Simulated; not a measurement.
# PNH (doublet): PBE, BLYP, r2SCAN, PBE0, B3LYP, wB97M-V, B2PLYP, RPA-PBE over vertical spin and charge gaps, cc-pVTZ

How well do these functionals follow the top wave-function level for PNH (doublet) over vertical spin and charge gaps?

Program: an electronic-structure code, Gaussian basis. Level of theory: cc-pVTZ, all electrons in the functionals, frozen cores in the correlation of double hybrids and RPA. These are calculated values, not measurements.

Plan: PBE, BLYP, r2SCAN, PBE0, B3LYP, wB97M-V, B2PLYP, RPA-PBE, at charge 0, doublet; charge 0, quartet; charge 1, singlet; charge 1, triplet (not every functional at every point).

3 further runs of the same task are left out: 3 set aside as unsound or not needed.

### Step 1. What is computed

The geometry is a PBE0/def2-TZVP stationary point (not a proven minimum).

3 atoms, charge 0, spin multiplicity 2.

Atoms are counted from 1 here; the program's logs count them from 0.

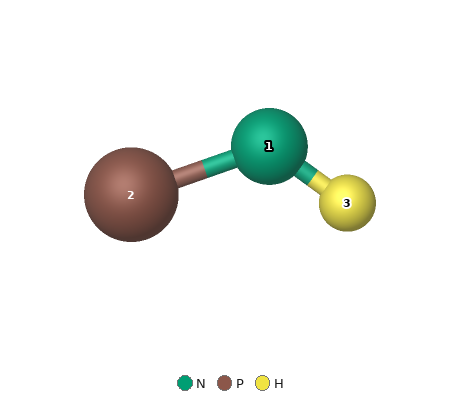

The structure; nitrogen teal, phosphorus brown, hydrogen yellow; atoms are numbered from 1 in the order of the file.

No dispersion term is added; wB97M-V holds VV10 nonlocal correlation. B3LYP takes the VWN-RPA correlation.

The geometry shown and the zero of energy belong to the point charge 0, doublet. The yardstick, RCCSDT(Q), and other wave-function levels (R restricted, U unrestricted, valence and pair active spaces) come from earlier runs.

### Step 2. PBE, charge 0, doublet

in.yaml

```yaml
crystal:
  periodic: [false, false, false]
  atoms:
    - {symbol: N, position_ang: [0.000000, -0.117899, 1.017231]}
    - {symbol: P, position_ang: [0.000000, 0.031932, -0.514503]}
    - {symbol: H, position_ang: [0.000000, 0.657116, 1.674759]}
basis:
  gaussian: {orbitals: cc-pVTZ}
magnetization: {spin_polarized: true, initial_magnetization: 1}
hamiltonian: {xc: {name: PBE}}
output: {orbitals: {seedname: orbitals}}
```

The run is started by

```sh
$ dft run in.yaml --threads 1 --pin off --events-out ev --progress --plain --max-ram 4096MiB --backend cpu
```

Output, cut to the lines that bear on the results:

```text
Functional definition: PBE
  name "PBE"
  cite "Perdew, Burke & Ernzerhof, Phys. Rev. Lett. 77, 3865 (1996) doi:10.1103/PhysRevLett.77.3865"
  parent pbe
[...]
500 factors; their error is unknown
[...]
mean field -10788.35496308 eV, -396.4647322835 hartree, gradient 3.5e-5 eV, S^2 0.753732; 4 other end points of the search recorded, 0 dependent functions left out
reference -10788.35498805 eV, -396.4647332011 hartree; 12, 11 occupied and 66, 67 virtual orbitals, 500 factors
Total energy: -10788.35498805 eV, -396.4647332011 hartree
```

It took 1.9 s on 1 thread of AMD EPYC 7R13, shared host.

From the report: ⟨S²⟩ of the determinant 0.754 (pure doublet: 0.75).

### Step 3. PBE, charge 0, quartet

in.yaml: that of step 2 with these lines changed.

```diff
@@ -8,3 +8,3 @@
   gaussian: {orbitals: cc-pVTZ}
-magnetization: {spin_polarized: true, initial_magnetization: 1}
+magnetization: {spin_polarized: true, initial_magnetization: 3}
 hamiltonian: {xc: {name: PBE}}
```

Same command.

Output, cut to the lines that bear on the results:

```text
Functional definition: PBE
  name "PBE"
  cite "Perdew, Burke & Ernzerhof, Phys. Rev. Lett. 77, 3865 (1996) doi:10.1103/PhysRevLett.77.3865"
  parent pbe
[...]
500 factors; their error is unknown
[...]
mean field -10784.59289099 eV, -396.3264786842 hartree, gradient 4.7e-6 eV, S^2 3.753881; 5 other end points of the search recorded, 0 dependent functions left out
reference -10784.59291812 eV, -396.3264796813 hartree; 13, 10 occupied and 65, 68 virtual orbitals, 500 factors
Total energy: -10784.59291812 eV, -396.3264796813 hartree
```

It took 3.4 s on 1 thread of AMD EPYC 7R13, shared host.

From the report: ⟨S²⟩ of the determinant 3.754 (pure quartet: 3.75).

From charge 0, doublet: +363.0 kJ/mol.

### Step 4. PBE, charge 1, singlet

in.yaml: that of step 3 with these lines changed.

```diff
@@ -8,3 +8,4 @@
   gaussian: {orbitals: cc-pVTZ}
-magnetization: {spin_polarized: true, initial_magnetization: 3}
+total_charge: 1
+magnetization: {spin_polarized: true, initial_magnetization: 0}
 hamiltonian: {xc: {name: PBE}}
```

Launched as before.

Output, cut to the lines that bear on the results:

```text
Functional definition: PBE
  name "PBE"
  cite "Perdew, Burke & Ernzerhof, Phys. Rev. Lett. 77, 3865 (1996) doi:10.1103/PhysRevLett.77.3865"
  parent pbe
[...]
500 factors; their error is unknown
[...]
mean field -10780.31374474 eV, -396.1692229600 hartree, gradient 4.7e-5 eV, S^2 0.000000; 0 other end points of the search recorded, 0 dependent functions left out
reference -10780.31376913 eV, -396.1692238564 hartree; 11, 11 occupied and 67, 67 virtual orbitals, 500 factors
Total energy: -10780.31376913 eV, -396.1692238564 hartree
```

It took 0.81 s on 1 thread of AMD EPYC 7R13, shared host.

From the report: ⟨S²⟩ of the determinant 0.000 (pure singlet: 0.00).

From charge 0, doublet: +775.9 kJ/mol.

### Step 5. PBE, charge 1, triplet

in.yaml: that of step 4 with these lines changed.

```diff
@@ -9,3 +9,3 @@
 total_charge: 1
-magnetization: {spin_polarized: true, initial_magnetization: 0}
+magnetization: {spin_polarized: true, initial_magnetization: 2}
 hamiltonian: {xc: {name: PBE}}
```

Same command.

Output, cut to the lines that bear on the results:

```text
Functional definition: PBE
  name "PBE"
  cite "Perdew, Burke & Ernzerhof, Phys. Rev. Lett. 77, 3865 (1996) doi:10.1103/PhysRevLett.77.3865"
  parent pbe
[...]
500 factors; their error is unknown
[...]
mean field -10776.97198495 eV, -396.0464155529 hartree, gradient 1.4e-5 eV, S^2 2.004395; 10 other end points of the search recorded, 0 dependent functions left out
reference -10776.97201002 eV, -396.0464164743 hartree; 12, 10 occupied and 66, 68 virtual orbitals, 500 factors
Total energy: -10776.97201002 eV, -396.0464164743 hartree
```

Wall time 4.8 s (1 thread of AMD EPYC 7R13, shared host).

From the report: ⟨S²⟩ of the determinant 2.004 (pure triplet: 2.00).

From charge 0, doublet: +1098.3 kJ/mol.

### Step 6. BLYP, charge 0, doublet

in.yaml: that of step 5 with these lines changed.

```diff
@@ -8,5 +8,3 @@
   gaussian: {orbitals: cc-pVTZ}
-total_charge: 1
-magnetization: {spin_polarized: true, initial_magnetization: 2}
-hamiltonian: {xc: {name: PBE}}
-output: {orbitals: {seedname: orbitals}}
+magnetization: {spin_polarized: true, initial_magnetization: 1}
+hamiltonian: {xc: {name: BLYP}}
```

Launched as before.

Output, cut to the lines that bear on the results:

```text
Functional definition: BLYP
  name "BLYP"
  cite "Becke, Phys. Rev. A 38, 3098 (1988) doi:10.1103/PhysRevA.38.3098"
  cite "Lee, Yang & Parr, Phys. Rev. B 37, 785 (1988) doi:10.1103/PhysRevB.37.785"
[...]
500 factors; their error is unknown
[...]
mean field -10794.19703006 eV, -396.6794242852 hartree, gradient 3.7e-5 eV, S^2 0.753006; 4 other end points of the search recorded, 0 dependent functions left out
reference -10794.19725680 eV, -396.6794326178 hartree; 12, 11 occupied and 66, 67 virtual orbitals, 500 factors
Total energy: -10794.19725680 eV, -396.6794326178 hartree
```

Run time: 2 s. Hardware: 1 thread of AMD EPYC 7R13, shared host.

From the report: ⟨S²⟩ of the determinant 0.753 (pure doublet: 0.75).

### Step 7. BLYP, charge 0, quartet

in.yaml: that of step 6 with these lines changed.

```diff
@@ -8,3 +8,3 @@
   gaussian: {orbitals: cc-pVTZ}
-magnetization: {spin_polarized: true, initial_magnetization: 1}
+magnetization: {spin_polarized: true, initial_magnetization: 3}
 hamiltonian: {xc: {name: BLYP}}
```

The command is unchanged.

Output, cut to the lines that bear on the results:

```text
Functional definition: BLYP
  name "BLYP"
  cite "Becke, Phys. Rev. A 38, 3098 (1988) doi:10.1103/PhysRevA.38.3098"
  cite "Lee, Yang & Parr, Phys. Rev. B 37, 785 (1988) doi:10.1103/PhysRevB.37.785"
[...]
500 factors; their error is unknown
[...]
mean field -10790.34359090 eV, -396.5378130080 hartree, gradient 9.7e-6 eV, S^2 3.753998; 5 other end points of the search recorded, 0 dependent functions left out
reference -10790.34382138 eV, -396.5378214779 hartree; 13, 10 occupied and 65, 68 virtual orbitals, 500 factors
Total energy: -10790.34382138 eV, -396.5378214779 hartree
```

Run time: 3.4 s. Hardware: 1 thread of AMD EPYC 7R13, shared host.

From the report: ⟨S²⟩ of the determinant 3.754 (pure quartet: 3.75).

From charge 0, doublet: +371.8 kJ/mol.

### Step 8. r2SCAN, charge 0, doublet

in.yaml: that of step 7 with these lines changed.

```diff
@@ -8,3 +8,4 @@
   gaussian: {orbitals: cc-pVTZ}
-magnetization: {spin_polarized: true, initial_magnetization: 3}
-hamiltonian: {xc: {name: BLYP}}
+magnetization: {spin_polarized: true, initial_magnetization: 1}
+hamiltonian: {xc: {name: r2SCAN}}
+output: {forces: true}
```

Launched as before.

Output:

```text
Functional definition: r2SCAN
  name "r2SCAN"
  cite "Furness, Kaplan, Ning, Perdew & Sun, J. Phys. Chem. Lett. 11, 8208 (2020) doi:10.1021/acs.jpclett.0c02405"
  cite "Furness, Kaplan, Ning, Perdew & Sun, J. Phys. Chem. Lett. 11, 9248 (2020) doi:10.1021/acs.jpclett.0c03077"
  parent r2scan
  parameter k0 = 0.174
  parameter k1 = 0.065
  parameter a1 = 4.9479
  exchange = r2scan_x(k0 = k0, k1 = k1, a1 = a1)
  correlation = r2scan_c
500 factors; their error is unknown
mean field evaluation 1: about -10783.2566 eV, gradient 4.8e1 eV
mean field evaluation 2: about -10718.0446 eV, gradient 1.0e2 eV
mean field evaluation 4: about -10792.4220 eV, gradient 7.7e0 eV
mean field evaluation 8: about -10792.7648 eV, gradient 1.2e-1 eV
mean field evaluation 16: about -10792.7649 eV, gradient 2.2e-4 eV
mean field evaluation 32: about -10792.3426 eV, gradient 1.5e0 eV
mean field -10792.76494546 eV, -396.6267961468 hartree, gradient 5.0e-5 eV, S^2 0.757034; 4 other end points of the search recorded, 0 dependent functions left out
the calculation of the forces begins
reference -10792.76495363 eV, -396.6267964470 hartree; 12, 11 occupied and 66, 67 virtual orbitals, 500 factors
Total energy: -10792.76495363 eV, -396.6267964470 hartree
Atom 0 at     0.000000    -0.117899     1.017231 Å, force    -0.000000    -0.156343     0.658569 eV/Å
Atom 1 at     0.000000     0.031932    -0.514503 Å, force     0.000000     0.085602    -0.681072 eV/Å
Atom 2 at     0.000000     0.657116     1.674759 Å, force    -0.000000     0.070741     0.022503 eV/Å
Dipole moment:     0.000000     0.265865     0.004803 e Å
```

Wall time 4.2 s (1 thread of AMD EPYC 7R13, shared host).

From the report: ⟨S²⟩ of the determinant 0.757 (pure doublet: 0.75).

### Step 9. r2SCAN, charge 0, quartet

in.yaml: that of step 8 with these lines changed.

```diff
@@ -8,3 +8,3 @@
   gaussian: {orbitals: cc-pVTZ}
-magnetization: {spin_polarized: true, initial_magnetization: 1}
+magnetization: {spin_polarized: true, initial_magnetization: 3}
 hamiltonian: {xc: {name: r2SCAN}}
```

The command is unchanged.

Output:

```text
Functional definition: r2SCAN
  name "r2SCAN"
  cite "Furness, Kaplan, Ning, Perdew & Sun, J. Phys. Chem. Lett. 11, 8208 (2020) doi:10.1021/acs.jpclett.0c02405"
  cite "Furness, Kaplan, Ning, Perdew & Sun, J. Phys. Chem. Lett. 11, 9248 (2020) doi:10.1021/acs.jpclett.0c03077"
  parent r2scan
  parameter k0 = 0.174
  parameter k1 = 0.065
  parameter a1 = 4.9479
  exchange = r2scan_x(k0 = k0, k1 = k1, a1 = a1)
  correlation = r2scan_c
500 factors; their error is unknown
mean field evaluation 1: about -10781.5839 eV, gradient 4.3e1 eV
mean field evaluation 2: about -10747.8711 eV, gradient 8.5e1 eV
mean field evaluation 4: about -10788.6538 eV, gradient 9.9e0 eV
mean field evaluation 8: about -10789.2522 eV, gradient 1.6e-1 eV
mean field evaluation 16: about -10789.2405 eV, gradient 6.5e-4 eV
mean field evaluation 32: about -10789.2414 eV, gradient 1.9e-2 eV
mean field evaluation 64: about -10789.2404 eV, gradient 1.3e-1 eV
mean field -10789.25632576 eV, -396.4978567512 hartree, gradient 2.8e-9 eV, S^2 3.770081; 4 other end points of the search recorded, 0 dependent functions left out
the calculation of the forces begins
reference -10789.25633413 eV, -396.4978570588 hartree; 13, 10 occupied and 65, 68 virtual orbitals, 500 factors
Total energy: -10789.25633413 eV, -396.4978570588 hartree
Atom 0 at     0.000000    -0.117899     1.017231 Å, force    -0.000000    -0.939847     9.472971 eV/Å
Atom 1 at     0.000000     0.031932    -0.514503 Å, force     0.000000     0.873205    -9.673945 eV/Å
Atom 2 at     0.000000     0.657116     1.674759 Å, force    -0.000000     0.066642     0.200974 eV/Å
Dipole moment:     0.000000     0.242902     0.380210 e Å
```

Wall time 20 s (1 thread of AMD EPYC 7R13, shared host).

From the report: ⟨S²⟩ of the determinant 3.770 (pure quartet: 3.75).

From charge 0, doublet: +338.5 kJ/mol.

### Step 10. r2SCAN, charge 1, singlet

in.yaml: that of step 9 with these lines changed.

```diff
@@ -8,3 +8,4 @@
   gaussian: {orbitals: cc-pVTZ}
-magnetization: {spin_polarized: true, initial_magnetization: 3}
+total_charge: 1
+magnetization: {spin_polarized: true, initial_magnetization: 0}
 hamiltonian: {xc: {name: r2SCAN}}
```

The command is unchanged.

Output, cut to the lines that bear on the results:

```text
Functional definition: r2SCAN
  name "r2SCAN"
  cite "Furness, Kaplan, Ning, Perdew & Sun, J. Phys. Chem. Lett. 11, 8208 (2020) doi:10.1021/acs.jpclett.0c02405"
  cite "Furness, Kaplan, Ning, Perdew & Sun, J. Phys. Chem. Lett. 11, 9248 (2020) doi:10.1021/acs.jpclett.0c03077"
  parent r2scan
[...]
500 factors; their error is unknown
[...]
reference -10784.55392293 eV, -396.3250466346 hartree; 11, 11 occupied and 67, 67 virtual orbitals, 500 factors
Total energy: -10784.55392293 eV, -396.3250466346 hartree
Atom 0 at     0.000000    -0.117899     1.017231 Å, force    -0.000000     1.359024    -4.036727 eV/Å
Atom 1 at     0.000000     0.031932    -0.514503 Å, force     0.000000    -1.022584     2.852627 eV/Å
Atom 2 at     0.000000     0.657116     1.674759 Å, force     0.000000    -0.336440     1.184100 eV/Å
Dipole moment:     0.000000     0.289125    -0.142265 e Å
```

It took 2.2 s on 1 thread of AMD EPYC 7R13, shared host.

From the report: ⟨S²⟩ of the determinant 0.000 (pure singlet: 0.00).

From charge 0, doublet: +792.2 kJ/mol.

### Step 11. r2SCAN, charge 1, triplet

in.yaml: that of step 10 with these lines changed.

```diff
@@ -9,4 +9,3 @@
 total_charge: 1
-magnetization: {spin_polarized: true, initial_magnetization: 0}
+magnetization: {spin_polarized: true, initial_magnetization: 2}
 hamiltonian: {xc: {name: r2SCAN}}
-output: {forces: true}
```

The command is unchanged.

Output, cut to the lines that bear on the results:

```text
Functional definition: r2SCAN
  name "r2SCAN"
  cite "Furness, Kaplan, Ning, Perdew & Sun, J. Phys. Chem. Lett. 11, 8208 (2020) doi:10.1021/acs.jpclett.0c02405"
  cite "Furness, Kaplan, Ning, Perdew & Sun, J. Phys. Chem. Lett. 11, 9248 (2020) doi:10.1021/acs.jpclett.0c03077"
  parent r2scan
[...]
500 factors; their error is unknown
[...]
mean field -10781.48002404 eV, -396.2120829339 hartree, gradient 3.0e-6 eV, S^2 2.012043; 1 other end points of the search recorded, 0 dependent functions left out
reference -10781.48003233 eV, -396.2120832386 hartree; 12, 10 occupied and 66, 68 virtual orbitals, 500 factors
Total energy: -10781.48003233 eV, -396.2120832386 hartree
```

Run time: 4 s. Hardware: 1 thread of AMD EPYC 7R13, shared host.

From the report: ⟨S²⟩ of the determinant 2.012 (pure triplet: 2.00).

From charge 0, doublet: +1088.8 kJ/mol.

### Step 12. PBE0, charge 0, doublet

in.yaml: that of step 11 with these lines changed.

```diff
@@ -8,4 +8,4 @@
   gaussian: {orbitals: cc-pVTZ}
-total_charge: 1
-magnetization: {spin_polarized: true, initial_magnetization: 2}
-hamiltonian: {xc: {name: r2SCAN}}
+magnetization: {spin_polarized: true, initial_magnetization: 1}
+hamiltonian: {xc: {name: PBE0}}
+output: {forces: true, orbitals: {seedname: orbitals}}
```

Launched as before.

Output, cut to the lines that bear on the results:

```text
Functional definition: PBE0
  name "PBE0"
  cite "Adamo & Barone, J. Chem. Phys. 110, 6158 (1999) doi:10.1063/1.478522"
  cite "Perdew, Burke & Ernzerhof, Phys. Rev. Lett. 77, 3865 (1996) doi:10.1103/PhysRevLett.77.3865"
  parent pbe
[...]
522 factors; their error is unknown
[...]
mean field -10789.00023678 eV, -396.4884456547 hartree, gradient 1.4e-5 eV, S^2 0.756549; 1 other end points of the search recorded, 0 dependent functions left out
[...]
reference -10789.00025579 eV, -396.4884463531 hartree; 12, 11 occupied and 66, 67 virtual orbitals, 522 factors
Total energy: -10789.00025579 eV, -396.4884463531 hartree
Atom 0 at     0.000000    -0.117899     1.017231 Å, force     0.000000    -0.057529     0.358119 eV/Å
Atom 1 at     0.000000     0.031932    -0.514503 Å, force    -0.000000     0.052390    -0.320995 eV/Å
Atom 2 at     0.000000     0.657116     1.674759 Å, force    -0.000000     0.005139    -0.037124 eV/Å
Dipole moment:     0.000000     0.270828    -0.017846 e Å
```

Run time: 1.4 s. Hardware: 1 thread of AMD EPYC 7R13, shared host.

From the report: ⟨S²⟩ of the determinant 0.757 (pure doublet: 0.75).

(Continued in part 2 of 3.)
